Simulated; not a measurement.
# The self-interstitial Al_i (6-fold void) in SrAl2S4 (Cccm) at charge +2, part 2 of 2

Aim: the structure, spin and electronic states of Al_i (6-fold void) in SrAl2S4 (Cccm) with charge +2. The model is a cell of 56 host atoms with 1 Al put in.

Plane-wave PAW DFT, PBEsol; relaxation and single points of a defect supercell at fixed charge in a uniform background.

So far: Set-up; Relaxing the atoms, PBEsol.

## (2) Relaxing the atoms, PBEsol (continued)

Level of this step: plane-wave PAW DFT, PBEsol; relaxation of all atoms of a defect supercell at fixed charge in a uniform background.

The steps of the relaxation:

| step | energy less that of the first step (eV) | largest force component (eV/Å) |
| --- | --- | --- |
| 1 | 0.0000 | 1.8422 |
| 2 | -1.2730 | 0.8238 |
| 3 | -1.9383 | 0.3980 |
| 4 | -2.0887 | 0.2821 |
| 5 | -2.2102 | 0.2018 |
| 6 | -2.2605 | 0.1764 |
| 7 | -2.2775 | 0.1419 |
| 8 | -2.2755 | 0.1743 |
| 9 | -2.2953 | 0.0448 |
| 10 | -2.3000 | 0.0201 |
| 11 | -2.3015 | 0.0486 |
| 12 | -2.3025 | 0.0246 |
| 13 | -2.3030 | 0.0126 |
| 14 | -2.3033 | 0.0067 |

Relaxation step 8 was tried and not accepted.

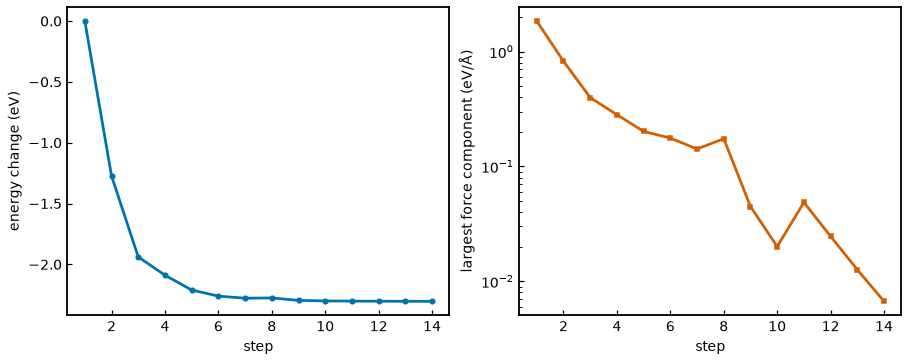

Energy and largest force along the relaxation.

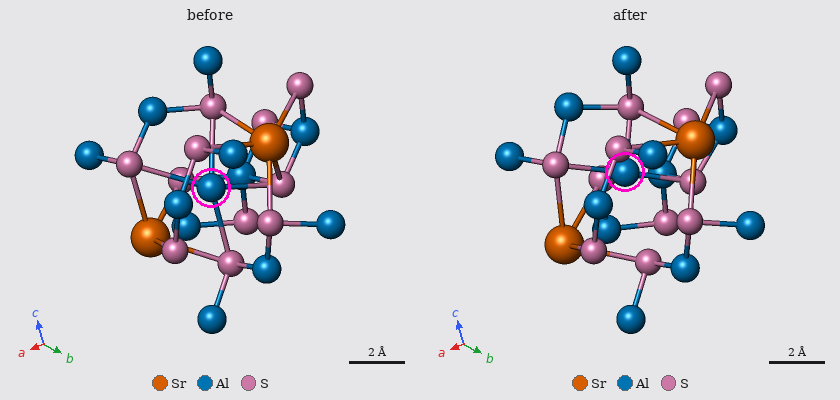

Before and after: the atoms that start within 5 Å of the centre. Al57, which moves most, is ringed if it is among them.

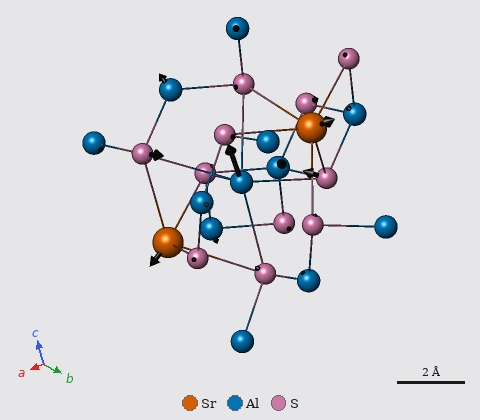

Displacements in the relaxation from the typed sites near the centre, exaggerated, the mean shift taken out; the longest in the cell stands for 0.78 Å.

The atoms that moved most (Å, from the sites as typed, ahead of the random displacement, the mean shift of all atoms taken out):

```csv
atom,dx,dy,dz,length
Al57,0.013,0.105,-0.772,0.779
Sr5,0.313,0.003,0.137,0.342
Sr8,-0.294,0.001,0.129,0.321
S49,-0.137,0.278,-0.058,0.315
S51,0.122,-0.270,-0.047,0.300
Al21,-0.004,-0.134,-0.180,0.224
Al17,-0.005,0.118,-0.158,0.197
Al18,-0.032,-0.083,0.081,0.121
```

The largest force component ends at 0.0067 eV/Å, within the tolerance of 0.02 eV/Å. The energy fell by 2.30 eV, counted from the randomly displaced start.

Neighbours of Al57 at the end:

```
atom  distance (Å)
 S33         2.391
 S37         2.393
 S49         2.635
 S51         2.731
Al21         3.117
Al17         3.157
 S54         3.443
 Sr5         3.456
 Sr8         3.461
 S53         3.497
```

## (3) Single point

Defect states can disperse in a cell of this size, so the energy is taken again at a 2×2×2 shifted mesh, on the relaxed structure. This run also reports how far each state near the gap is spread, and the spin density at the nuclei.

The sampling is now a 2×2×2 shifted mesh.

qp2_M1.point/input.yaml reads:

```yaml
crystal:
  checkpoint: "../qp2_M1.relax.run"
  host: checkpoint
total_charge: 2
basis:
  ecutwfc: 420
  xc_grid: 2
hamiltonian:
  xc: pbesol
kpoints:
  mp_grid: { grid: [2, 2, 2], shift: [0.5, 0.5, 0.5] }
magnetization:
  spin_polarized: true
  initial_magnetization: 1
  spin_locking: { lock_magnetization: hard }
scf:
  occupations: { method: fermi_dirac, width: 0.01 }
  max_iter: 60
output:
  forces: true
  eigenvalues: true
  charged_corrections:
    epsilon: [5.15, 4.65, 4.64]
    static_epsilon: [9.32, 8.46, 7.92]
    defect_position: [0.356364, 0.370336, 0.129664]
  eigenstates: { localisation: true }
  populations: true
  efg: {}
checkpoint:
  read: "../qp2_M1.relax.run"
  write: "../qp2_M1.point.run"
  compress: false
  write_wavefunctions: false
  write_every: 100000
```

Launch:

```sh
dft run input.yaml --threads 4 --pin off --max-ram 7536MiB --backend cpu --events-out ev --progress --plain --runs-dir out
```

Numbers of over 12 decimals in the logs are rounded to 6 here.

Output:

```text
[...]
crystal.checkpoint: the structure is that of <dir>, a `relax` run, at its step 14: its result, under pbesol at a charge of 2 e; 57 atoms read, 0 with a starting moment; crystal.structure_sha256 for this input is
Sr: output.efg is read without spin–orbit coupling, which moves field gradients at and beside such atoms by some per cent and up to a factor of two; PAW files take it under magnetization.noncollinear and magnetization.spin_orbit
[...]
Crystal: 57 atoms, lattice volume = 1277.713 Å³
Basis set: ecut = 420 eV, 24919 PW (Γ), exchange–correlation on 200×162×160 points (8 copies of the dense FFT grid, shifted against one another)
Bands: 218, of which v1, the nominal top of the filled ones, is band 161 counted from 1 (160 counted from 0)
Symmetry: 1 space group operations
[...]
k-points: 4 of 8 (time reversal used)
[...]
Stability of the state it starts from, as read at its close in the collinear treatment: not read negative (Ritz values of 1 − χ₀K, real part plus size of imaginary part, from 1.0 to 1.5, by its mixing steps under no symmetry); [...]
Starting moments: Σ|m| = 1 μB on 57 of 57 sites; this step starts from the density that it was given
[...]
iter 1 solved again at ethr=5.54e-7 eV; its pass at ethr=3.10e-3 eV (dr2=1.78e-3 eV) is discarded
[...]
SCF iter   6: F=-65265.199262 eV  HF=-65265.199262 eV  |F-HF|=3.30e-8  |Δ(HF+E_count)|=   3.15e-7  Δρ=5.07e-7 (↑4.82e-7 ↓5.07e-7)  dr2=2.77e-8  dr2_m=2.16e-10  M=1.000 μB ∫|m|=1.041 μB  ethr=3.12e-11  ⟨swp⟩=11.4  Hψ=8571  notcnv=0
SCF 1 converged in 6 iterations: F = -65265.199262 eV  dr2 = 2.77e-8
[...]
SCF converged after 6 iterations
[...]
Magnetization: 1.0000 μB (161.0000 up, 160.0000 down)
Absolute magnetization: 1.0413 μB (∫|ρ↑−ρ↓|, with the PAW one-centre terms)
[...]
Per-site moments (μB) at R_I (Å): [(0.0012713, 1.246149), (0.000443816, 1.256893), (0.000443214, 1.254934), [... 54 left out ...]
Free energy (F): -65265.199262 eV
[...]
Internal energy: -65265.199262 eV  (E = F + TS)
E sigma→0 (E₀):  -65265.199262 eV
Fermi energy:    6.036357 (↑ 6.867788, ↓ 5.510896) eV
[...]
--- Forces (eV/Å), atoms counted from 1 ---
  atom   1  Sr     0.00276861    -0.00241489    -0.01073822
  atom   2  Sr     0.00043586    -0.00055235    -0.01398280
  [... 2 atoms left out ...]
  atom   5  Sr    -0.00987757    -0.00259305     0.01286606
  [... 2 atoms left out ...]
  atom   8  Sr     0.00421132     0.00628435     0.01006653
  [... 16 atoms left out ...]
  atom  25  S      0.01378082     0.00683466     0.00005266
  [... 7 atoms left out ...]
  atom  33  S      0.02338610    -0.00139125    -0.00508269
  [... 3 atoms left out ...]
  atom  37  S     -0.01637819     0.00975052    -0.00682298
  [... 11 atoms left out ...]
  atom  49  S      0.04080949    -0.01482905    -0.00359556
  [... 1 atom left out ...]
  atom  51  S     -0.00358914     0.00531250    -0.00047393
  [... 1 atom left out ...]
  atom  53  S     -0.02511833     0.00094589    -0.01204648
  atom  54  S     -0.02541597    -0.00883799    -0.02008720
  [... 2 atoms left out ...]
  atom  57  Al    -0.00605804    -0.00148255    -0.00271064
  max |Σ_I F_I| component: 1.74e-5 eV/Å
--- PAW observables at the nuclei: V_zz in 10²¹ V/m², potentials from the cell's mean, atoms counted from 1 ---
  [... 8 lines on atoms farther from the defect left out ...]
  atom   5  Sr V_zz =    +4.854176   η = 0.1872   by run symmetry: allowed
            electrostatic potential = -5506.468082 V   contact ρ = 400380.947391 e/Å³   contact ρ_s (e/Å³): all electrons -0.009783, valence -0.010089
  [... 4 lines on atoms farther from the defect left out ...]
  atom   8  Sr V_zz =    +4.646144   η = 0.2155   by run symmetry: allowed
[...]
atom  25  S  V_zz =    -4.649925   η = 0.7518   by run symmetry: allowed
[...]
atom  33  S  V_zz =    +5.129672   η = 0.9289   by run symmetry: allowed
[...]
atom  37  S  V_zz =    +5.183545   η = 0.9155   by run symmetry: allowed
[...]
atom  49  S  V_zz =    +4.553763   η = 0.9482   by run symmetry: allowed
[...]
atom  51  S  V_zz =    +4.212180   η = 0.9923   by run symmetry: allowed
[...]
atom  53  S  V_zz =    -4.609077   η = 0.5307   by run symmetry: allowed
[...]
atom  54  S  V_zz =    -4.599474   η = 0.5198   by run symmetry: allowed
[...]
atom  57  Al V_zz =    +1.138597   η = 0.6494   by run symmetry: allowed
[...]
F Makov-Payne    = n/a  (the rows are of the electrons' constant alone; dft place-levels tells what screens the charge)
[...]
--- Band table (eV; the first three rows and the last of 8) ---
[...]
[... further k-points left out ...]
--- Löwdin populations: 57 sites ---
  site symbol       q [e]    m [muB]
     0     Sr      8.3161     0.0020
     1     Sr      8.3097     0.0003
  [... 2 atoms left out ...]
     4     Sr      8.3115     0.0022
  [... 2 atoms left out ...]
     7     Sr      8.3121     0.0022
  [... 16 atoms left out ...]
    24      S      6.5524     0.0031
  [... 7 atoms left out ...]
    32      S      6.4020     0.0350
  [... 3 atoms left out ...]
    36      S      6.4033     0.0347
  [... 11 atoms left out ...]
    48      S      6.4180     0.0527
  [... 1 atom left out ...]
    50      S      6.4318     0.0519
  [... 1 atom left out ...]
    52      S      6.5301     0.0154
    53      S      6.5292     0.0166
  [... 2 atoms left out ...]
    56     Al      2.7341     0.6350
  spilling = 0.012131 (of n_electrons = 321.000000)
```

Wall time 2.9 min (4 threads of Arm Neoverse V1, shared host); peak memory 5.4 GiB.

Under PBEsol at a 2×2×2 shifted mesh the largest force component on this structure is 0.04 eV/Å.

States next to the filling edge at the first k-point, on the run's own zero (eigenstates.tsv). The participation number counts the atoms that a state is spread over, of 57; bands count from 0.

```
spin  band  energy (eV)  occupation  participation  largest share on  share
down   154        4.230        1.00           21.7               S45   0.08
down   155        4.292        1.00           20.7               S39   0.08
down   156        4.368        1.00           31.0               S26   0.07
down   157        4.417        1.00           35.1               S35   0.05
down   158        4.450        1.00           33.8               S45   0.05
down   159        4.599        1.00           19.7               S25   0.07
down   160        6.399        0.00            5.2              Al57   0.41
down   161        8.200        0.00           19.9              Al57   0.13
down   162        8.411        0.00           18.4              Al57   0.18
down   163        8.513        0.00           38.4              Al57   0.06
down   164        8.636        0.00           44.1              Al21   0.05
  up   155        4.285        1.00           20.6               S39   0.08
  up   156        4.361        1.00           31.0               S26   0.07
  up   157        4.410        1.00           34.9               S35   0.05
  up   158        4.443        1.00           33.6               S45   0.05
  up   159        4.593        1.00           19.8               S25   0.07
  up   160        5.643        1.00            5.2              Al57   0.41
  up   161        8.060        0.00           13.3              Al57   0.22
  up   162        8.194        0.00           14.2              Al57   0.20
  up   163        8.454        0.00           29.9              Al57   0.09
  up   164        8.620        0.00           44.3              Al21   0.05
  up   165        8.709        0.00           38.4              Al21   0.06
```

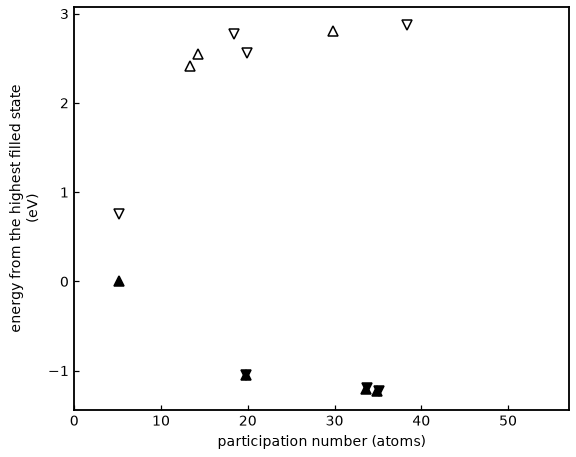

States next to the filling edge at the first k-point: energy against spread. Filled marks are occupied, open marks empty; triangles up and down are the spins.

Under PBEsol at the first k-point of a 2×2×2 shifted mesh, the highest filled state is spin up, spread over 5 of 57 atoms, and the lowest empty one, 0.76 eV above it, is spin down, spread over 5 of 57 atoms.

Valence electrons by atom (Löwdin), nearest atoms first, with the excess over far atoms of the same element, which can also hold differences between inequivalent host sites (the log counts sites from 0):

| atom | distance from the centre (Å) | electrons | excess |
| --- | --- | --- | --- |
| Al57 | 0.79 | 2.734 | 0.293 |
| S49 | 2.65 | 6.418 | -0.131 |
| S51 | 2.90 | 6.432 | -0.117 |
| S33 | 2.93 | 6.402 | -0.147 |
| S54 | 2.99 | 6.529 | -0.020 |
| S37 | 3.02 | 6.403 | -0.146 |
| S53 | 3.24 | 6.530 | -0.019 |
| Sr8 | 3.27 | 8.312 | -0.001 |

The largest moments in the atoms' spheres: Al57 0.22, S49 0.04, S51 0.04, S33 0.03, S37 0.03, S54 0.01 μB.

Isotropic hyperfine couplings from the contact spin densities (Fermi contact term with core polarisation, no dipolar part), the largest:

```csv
atom,isotope,distance from the centre (Å),contact spin density (e/Å³),A (MHz)
Al57,27Al,0.79,10.2,1756.3
S49,33S,2.65,0.600,30.5
S51,33S,2.90,0.579,29.4
Al19,27Al,4.54,0.117,20.1
Al23,27Al,4.70,0.114,19.7
S33,33S,2.93,0.213,10.8
S37,33S,3.02,0.207,10.5
S54,33S,2.99,0.163,8.3
S53,33S,3.24,0.148,7.6
Al12,27Al,4.83,0.0335,5.8
```

From the caveats of place-levels on the PBEsol run of this state at a 2×2×2 shifted mesh, each cut to its opening words:

- charge +2 (1 μB): it parts from the run at its places by a charge that spreads by about 2.2 Å along one vector (1.6 Å or more is wide), by its potential at epsilon [5.15, 4.65, [...]
- charge +2 (1 μB): its alignment with the host at atomic sites is doubtful: the mean over the far sites moves by -0.0874 eV from their farther parts to their nearer, more than [...]
- charge +2 (1 μB): its displacements don't fall off away from the defect: farther atoms stand 0.067 Å off the host's places

## (4) Results

```yaml
charge: +2
total_moment: 1.00 μB, locked in the input
energy_gained_in_the_first_finished_relaxation_of_this_state_as_set_up: 2.30 eV, from the start as set up
largest_displacement_from_the_places_given_at_the_start: 0.78 Å
neighbours_of_al57: S 2.39, S 2.39, S 2.64, S 2.73, Al 3.12, Al 3.16 Å
correction_by_place_levels_image_charge_and_alignment_pbesol: 1.06 eV
highest_filled_state_at_the_first_k_point: spin up, spread over 5 of 57 atoms
lowest_empty_state_at_the_first_k_point: 0.76 eV above it, spin down, spread over 5 of 57 atoms
largest_contact_hyperfine_coupling: 1756 MHz (27Al, Al57)
```

In words: At charge +2 the cell relaxes by 2.30 eV from its start (a figure that depends in part on that start) in its first finished relaxation; after the last one (PBEsol) atoms stand up to 0.78 Å from the places given at the start; at the first k-point the highest filled state is spread over 5 of 57 atoms and the lowest empty one lies 0.76 eV above it. place-levels (PBEsol) holds charge +2 at 1 μB, and puts (+3/+2) at 0.49 eV and (+2/+1) at 0.76 eV above the valence top, with a gap of 3.80 eV. The energy fell by 2.303 eV from the randomly displaced start; against the sites as typed, Al57 ends farthest off, by 0.78 Å, once the mean shift is taken out. Al57 ends 0.79 Å from where it was put, so the defect's name tells the start alone. Against a neutral run at the same places, place-levels reads the difference in charge as wide (2.16 Å where it is widest against the cell, wide from 1.60 Å); the carrier so read can be that of either run. Limits: PBEsol makes the gap too small and tends to spread out bound carriers.

[Logs are printed without paths, hosts, clocks, repeated set-up lines and the standing remarks that a program may print on its own settings, such as how far it seeks lower states.]

[Hosts, paths, dates, database ids (printed as entryN), source tags and the programs' standing remarks are cut or masked in the printed files.]

[A defect's name tells the site on which it was built; relaxed atoms can leave that site.]

[For some hosts the program warned that the k-mesh of the response run may be too coarse for force constants and the static dielectric constant; such warnings are not shown here.]
